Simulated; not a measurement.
# Zn4SiN: the cost of one run

Method: DFT PBE, scalar-relativistic, plane waves, PAW.

## Step 1: The starting structure

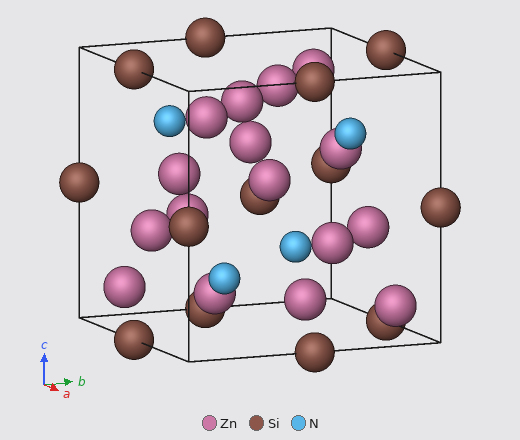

Start, viewed slightly off an axis; zinc pink, silicon brown, nitrogen blue. The cell drawn here is the conventional one.

Structure file:

```xyz
6
Lattice="0.0000 3.4839 3.4839 3.4839 0.0000 3.4839 3.4839 3.4839 0.0000" Properties=species:S:1:pos:R:3 pbc="T T T"
Zn    4.3557    6.0959    4.3557
Zn    6.0959    4.3557    4.3557
Zn    6.0959    6.0959    6.0959
Zn    4.3557    4.3557    6.0959
Si    3.4839    3.4839    3.4839
N     1.7419    1.7419    1.7419
```

Recipe of the guess: species swapped into a database cell of SmYCo4 (F-43m, No. 216), with N on the Sm sites, Si on the Y sites and Zn on the Co sites. Its size is a rough estimate.

## Step 2: The guess as it stands, on a coarse mesh

input.yaml

```yaml
crystal:
  lattice:
    - [0.0, 3.48387023, 3.48387023]
    - [3.48387023, 0.0, 3.48387023]
    - [3.48387023, 3.48387023, 0.0]
  atoms:
    - { symbol: Zn, position: [0.87487299, 0.37538102, 0.87487299] }
    - { symbol: Zn, position: [0.37538102, 0.87487299, 0.87487299] }
    - { symbol: Zn, position: [0.87487299, 0.87487299, 0.87487299] }
    - { symbol: Zn, position: [0.87487299, 0.87487299, 0.37538102] }
    - { symbol: Si, position: [0.5, 0.5, 0.5] }
    - { symbol: "N", position: [0.25, 0.25, 0.25] }
basis:
  ecutwfc: 420
kpoints:
  mp_grid: { grid: [4, 4, 4] }
hamiltonian:
  xc: pbe
scf:
  occupations: { method: gaussian, width: 0.1 }
  lower_state_search: "off"
output:
  forces: true
  stress: true
  eigenvalues: true
```

Command:

```console
> dft run input.yaml --threads 1 --pin off --max-ram 2560MiB --backend cpu --events-out ev --progress --plain --runs-dir out
```

What time and memory should one allow on 1 thread of Intel Xeon 6975P-C (Granite Rapids), shared host?

About 1.3 s, with a peak of 0.35 GiB.
